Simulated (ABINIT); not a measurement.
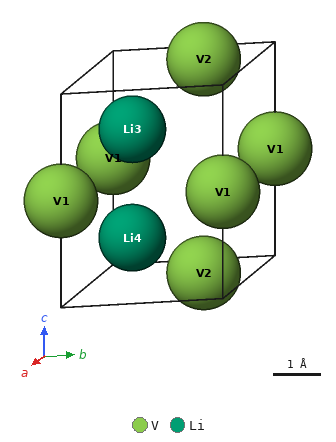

**Figure 1.** The structure (spheres-only view of the cell of the calculation, seen slightly off an axis; atoms are numbered from 1 in the order of the input). An atom can appear more than once, as a periodic image.

Run report: LiV, hubbard response calculation (part 1 of 3)

The run: hubbard response calculation of LiV (P-6m2, 4 atoms in the cell). Method and program: Kohn-Sham DFT of a periodic cell, PW91, DFT+U, JTH PAW PBE v2.0, spin-polarised (ABINIT 10.8.3).

The structure was made by swapping elements on the sites of another compound; it need not be a known phase.

Output:
```
.Version 10.8.3 of ABINIT
 DATASET    1 : space group P1 (#  1); Bravais aP (primitive triclinic)
================================================================================
 Values of the parameters that define the memory need for DATASET  1.
     intxc =       0    ionmov =       0      iscf =      17    lmnmax =      18
     lnmax =       6     mgfft =      32  mpssoang =       3    mqgrid =    3001
     natom =       4  nloc_mem =       2    nspden =       2   nspinor =       1
    nsppol =       2      nsym =       1    n1xccc =       1    ntypat =       2
    occopt =       3   xclevel =       2
       mpw =        1004          nfft =       18432          nkpt =          26
 PAW method is used; the additional fine FFT grid is defined by:
   mgfftf=        48    nfftf =     62208
================================================================================
================================================================================

 DATASET    2 : space group P1 (#  1); Bravais aP (primitive triclinic)
================================================================================
 Values of the parameters that define the memory need for DATASET  2.
     intxc =       0    ionmov =       0      iscf =      17    lmnmax =      18
     lnmax =       6     mgfft =      32  mpssoang =       3    mqgrid =    3001
     natom =       4  nloc_mem =       2    nspden =       2   nspinor =       1
    nsppol =       2      nsym =       1    n1xccc =       1    ntypat =       2
    occopt =       3   xclevel =       2
       mpw =        1004          nfft =       18432          nkpt =          26
 PAW method is used; the additional fine FFT grid is defined by:
   mgfftf=        48    nfftf =     62208
================================================================================
================================================================================

--------------------------------------------------------------------------------
------------- Echo of variables that govern the present computation ------------
--------------------------------------------------------------------------------
 -outvars: echo values of preprocessed input variables --------
            acell      1.0000000000E+00  1.0000000000E+00  1.0000000000E+00 Bohr
              amu      5.09415000E+01  6.94100000E+00
         atvshift1      -0.00367   -0.00367   -0.00367   -0.00367   -0.00367
                        -0.00367   -0.00367   -0.00367   -0.00367   -0.00367
                         0.00000    0.00000    0.00000    0.00000    0.00000
                         0.00000    0.00000    0.00000    0.00000    0.00000
                         0.00000    0.00000    0.00000    0.00000    0.00000
                         0.00000    0.00000    0.00000    0.00000    0.00000
                         0.00000    0.00000    0.00000    0.00000    0.00000
                         0.00000    0.00000    0.00000    0.00000    0.00000
         atvshift2       0.00367    0.00367    0.00367    0.00367    0.00367
                         0.00367    0.00367    0.00367    0.00367    0.00367
                         0.00000    0.00000    0.00000    0.00000    0.00000
                         0.00000    0.00000    0.00000    0.00000    0.00000
                         0.00000    0.00000    0.00000    0.00000    0.00000
                         0.00000    0.00000    0.00000    0.00000    0.00000
                         0.00000    0.00000    0.00000    0.00000    0.00000
                         0.00000    0.00000    0.00000    0.00000    0.00000
           diemix      4.50000000E-01
        dmatpuopt           3
             ecut      1.50000000E+01 Hartree
           irdwfk           1
              ixc     -109134
           jdtset        1    2
           kptopt           2
         kptrlatt        4    0    0      0    4    0      0    0    3
          kptrlen      2.69845782E+01
            lpawu           2      -1
         macro_uj        1
            natom           4
            nband          21
        natvshift        5
           ndtset           2
            ngfft          24      24      32
          ngfftdg          36      36      48
             nkpt          26
           nspden           2
           nsppol           2
            nstep         120
             nsym           1
           ntypat           2
           occopt           3
        pawecutdg      3.00000000E+01 Hartree
           pawujv1    -3.6749322176E-03 Hartree
           pawujv2     3.6749322176E-03 Hartree
         pawxcdev           0
           prtden           0
        prtebands           0
           prteig           0
            prtwf           0
            rprim      6.7461445596E+00  0.0000000000E+00  0.0000000000E+00
                      -3.3730722798E+00  5.8423325653E+00  0.0000000000E+00
                       0.0000000000E+00  0.0000000000E+00  9.0685265812E+00
          spgroup           1
           spinat      0.0000000000E+00  0.0000000000E+00  2.0000000000E+00
                       0.0000000000E+00  0.0000000000E+00 -2.0000000000E+00
                       0.0000000000E+00  0.0000000000E+00  0.0000000000E+00
                       0.0000000000E+00  0.0000000000E+00  0.0000000000E+00
           tolvrs      1.00000000E-09
           tsmear      3.67493222E-03 Hartree
            typat      1  1  2  2
            upawu      7.34986444E-02  0.00000000E+00 Hartree
          usepawu           1
           useylm           1
           xangst      0.0000000000E+00  0.0000000000E+00  2.3994288000E+00
                      -1.7849530190E-08  2.0610861770E+00  0.0000000000E+00
                       1.7849529978E+00  1.0305430730E+00  3.6168990691E+00
                       1.7849529978E+00  1.0305430730E+00  1.1819585309E+00
            xcart      0.0000000000E+00  0.0000000000E+00  4.5342632906E+00
                      -3.3730723536E-08  3.8948883964E+00  0.0000000000E+00
                       3.3730723136E+00  1.9474441690E+00  6.8349486656E+00
                       3.3730723136E+00  1.9474441690E+00  2.2335779156E+00
             xred      0.0000000000E+00  0.0000000000E+00  5.0000000000E-01
                       3.3333333000E-01  6.6666667000E-01  0.0000000000E+00
                       6.6666667000E-01  3.3333333000E-01  7.5370002000E-01
                       6.6666667000E-01  3.3333333000E-01  2.4629998000E-01
            znucl       23.00000    3.00000

================================================================================

 chkinp: Checking input parameters for consistency, jdtset=   1.

 chkinp: Checking input parameters for consistency, jdtset=   2.

================================================================================
== DATASET  1 ==================================================================

--- !DatasetInfo
iteration_state: {dtset: 1, }
dimensions: {natom: 4, nkpt: 26, mband: 21, nsppol: 2, nspinor: 1, nspden: 2, mpw: 1004, }
cutoff_energies: {ecut:  15.0, pawecutdg:  30.0, }
electrons: {nelect:   3.20000000E+01, charge:   0.00000000E+00, occopt:   3.00000000E+00, tsmear:   3.67493222E-03, }
meta: {optdriver: 0, ionmov: 0, optcell: 0, iscf: 17, paral_kgb: 0, }
...

 Real(R)+Recip(G) space primitive vectors, cartesian coordinates (Bohr,Bohr^-1):
 R(1)=  6.7461446  0.0000000  0.0000000  G(1)=  0.1482328  0.0855823  0.0000000
 R(2)= -3.3730723  5.8423326  0.0000000  G(2)=  0.0000000  0.1711645  0.0000000
 R(3)=  0.0000000  0.0000000  9.0685266  G(3)=  0.0000000  0.0000000  0.1102715
 Unit cell volume ucvol=  3.5741983E+02 bohr^3
 Angles (23,13,12)=  9.00000000E+01  9.00000000E+01  1.20000000E+02 degrees

 Coarse grid specifications (used for wave-functions):

 getcut: wavevector=  0.0000  0.0000  0.0000  ngfft=  24  24  32
         ecut(hartree)=     15.000   => boxcut(ratio)=   2.02396

 Fine grid specifications (used for densities):

 getcut: wavevector=  0.0000  0.0000  0.0000  ngfft=  36  36  48
         ecut(hartree)=     30.000   => boxcut(ratio)=   2.14674

--- Pseudopotential description ------------------------------------------------
- pspini: atom type   1  psp file is ./V.GGA_PBE-JTH.xml
 Pseudopotential format is: paw10
 basis_size (lnmax)=  6 (lmn_size= 18), orbitals=   0   0   1   1   2   2
 Spheres core radius: rc_sph= 2.21062609
 Shapefunction is BESSEL type: shapef(r,l)=aa(1,l)*jl(q(1,l)*r)+aa(2,l)*jl(q(2,l)*r)
 Radius for shape functions =  2.01138968
 Compensation charge density is not taken into account in XC energy/potential

- pspini: atom type   2  psp file is ./Li.GGA_PBE-JTH.xml
 Pseudopotential format is: paw10
 basis_size (lnmax)=  5 (lmn_size=  9), orbitals=   0   0   0   1   1
 Spheres core radius: rc_sph= 1.60264751
 Shapefunction is BESSEL type: shapef(r,l)=aa(1,l)*jl(q(1,l)*r)+aa(2,l)*jl(q(2,l)*r)
 Radius for shape functions =  1.30023672
 Compensation charge density is not taken into account in XC energy/potential

   1.78962613E+03                                ecore*ucvol(ha*bohr**3)
--------------------------------------------------------------------------------

-inwffil : will read wavefunctions from disk file runi_DS1_WFK

 ******************************************
 DFT+U Method used: FLL
 ******************************************

================================================================================

--- !BeginCycle
iteration_state: {dtset: 1, }
solver: {iscf: 17, nstep: 120, nline: 4, wfoptalg: 10, }
tolerances: {tolvrs: 1.00E-09, }
...

     iter   Etot(hartree)      deltaE(h)  residm     nres2   difmagsph maxmagsph
 ETOT  1  -159.06279575084    -1.591E+02 3.095E-05 7.903E-02 2.558E+00 2.558E+00
 ETOT  2  -159.06302773085    -2.320E-04 2.183E-05 2.706E-01 9.466E-02 2.574E+00
 ETOT  3  -159.06270089785     3.268E-04 1.216E-04 7.800E-04 5.997E-02 2.521E+00
 ETOT  4  -159.06270692963    -6.032E-06 1.576E-05 2.056E-04 4.929E-03 2.521E+00
 ETOT  5  -159.06270692563     3.994E-09 1.639E-05 8.216E-05 2.081E-03 2.523E+00
 ETOT  6  -159.06270705968    -1.341E-07 9.209E-06 2.282E-05 1.855E-04 2.523E+00
 ETOT  7  -159.06270718522    -1.255E-07 1.129E-05 2.267E-06 5.916E-04 2.523E+00
 ETOT  8  -159.06270722028    -3.507E-08 6.986E-06 9.726E-07 3.109E-04 2.523E+00
 ETOT  9  -159.06270724471    -2.442E-08 8.429E-06 6.126E-07 3.108E-04 2.523E+00
 ETOT 10  -159.06270725244    -7.734E-09 5.611E-06 1.991E-07 1.181E-04 2.523E+00
 ETOT 11  -159.06270725440    -1.957E-09 6.064E-06 2.426E-08 6.122E-05 2.523E+00
 ETOT 12  -159.06270725531    -9.107E-10 4.068E-06 2.217E-08 2.752E-05 2.523E+00
 ETOT 13  -159.06270725547    -1.647E-10 4.270E-06 2.699E-09 5.656E-06 2.523E+00
 ETOT 14  -159.06270725550    -2.518E-11 2.860E-06 2.752E-10 4.342E-06 2.523E+00

 At SCF step   14       nres2   =  2.75E-10 < tolvrs=  1.00E-09 =>converged.

 Cartesian components of stress tensor (hartree/bohr^3)
  sigma(1 1)= -5.59228281E-04  sigma(3 2)= -1.49679854E-11
  sigma(2 2)= -5.59228318E-04  sigma(3 1)=  7.26858717E-12
  sigma(3 3)= -5.68633408E-04  sigma(2 1)= -3.80378639E-11

--- !ResultsGS
iteration_state: {dtset: 1, }
comment   : Summary of ground state results
lattice_vectors:
- [  6.7461446,   0.0000000,   0.0000000, ]
- [ -3.3730723,   5.8423326,   0.0000000, ]
- [  0.0000000,   0.0000000,   9.0685266, ]
lattice_lengths: [   6.74614,    6.74614,    9.06853, ]
lattice_angles: [ 90.000,  90.000, 120.000, ] # degrees, (23, 13, 12)
lattice_volume:   3.5741983E+02
convergence: {deltae: -2.518E-11, res2:  2.752E-10, residm:  2.860E-06, diffor: null, }
etotal    :  -1.59062707E+02
entropy   :   0.00000000E+00
fermie    :   2.16622935E-01
cartesian_stress_tensor: # hartree/bohr^3
- [ -5.59228281E-04,  -3.80378639E-11,   7.26858717E-12, ]
- [ -3.80378639E-11,  -5.59228318E-04,  -1.49679854E-11, ]
- [  7.26858717E-12,  -1.49679854E-11,  -5.68633408E-04, ]
pressure_GPa:   1.6545E+01
xred      :
- [  0.0000E+00,   0.0000E+00,   5.0000E-01,  V]
- [  3.3333E-01,   6.6667E-01,   0.0000E+00,  V]
- [  6.6667E-01,   3.3333E-01,   7.5370E-01, Li]
- [  6.6667E-01,   3.3333E-01,   2.4630E-01, Li]
cartesian_forces: # hartree/bohr
- [  5.29138389E-09,   5.14912192E-11,  -1.27616653E-09, ]
- [  4.79964139E-09,  -2.25786153E-09,   7.77756049E-10, ]
- [ -4.80479264E-09,   9.67248243E-10,  -3.65762151E-03, ]
- [ -5.28623265E-09,   1.23912207E-09,   3.65762201E-03, ]
force_length_stats: {min:   5.36091416E-09, max:   3.65762201E-03, mean:   1.82881358E-03, }
...

 Integrated electronic and magnetization densities in atomic spheres:
 ------------------------------------------------------------------------------------------------------------
 Radius=ratsph(iatom), smearing ratsm=  0.0000. Diff(up-dn)=approximate z local magnetic moment.
    Atom    Radius    up_density   dn_density  Total(up+dn)  Diff(up-dn)
    1  V   2.21063     6.829040     4.305701     11.134742     2.523339
    2  V   2.21063     4.309265     6.827776     11.137042    -2.518511
    3 Li   1.60265     1.098006     1.102024      2.200031    -0.004018
    4 Li   1.60265     1.098006     1.102024      2.200031    -0.004018
 ------------------------------------------------------------------------------------------------------------
  Sum:                13.334319    13.337526     26.671845    -0.003207
 Total magnetization (from the atomic spheres):               -0.003207
 Total magnetization (exact up - dn):                         -0.001922
```

Timing: the ABINIT run behind this (4 atoms in its input) needed 2.6 min on one thread of AMD EPYC 9R45 (Zen 5). The host was shared, so the time is rough.
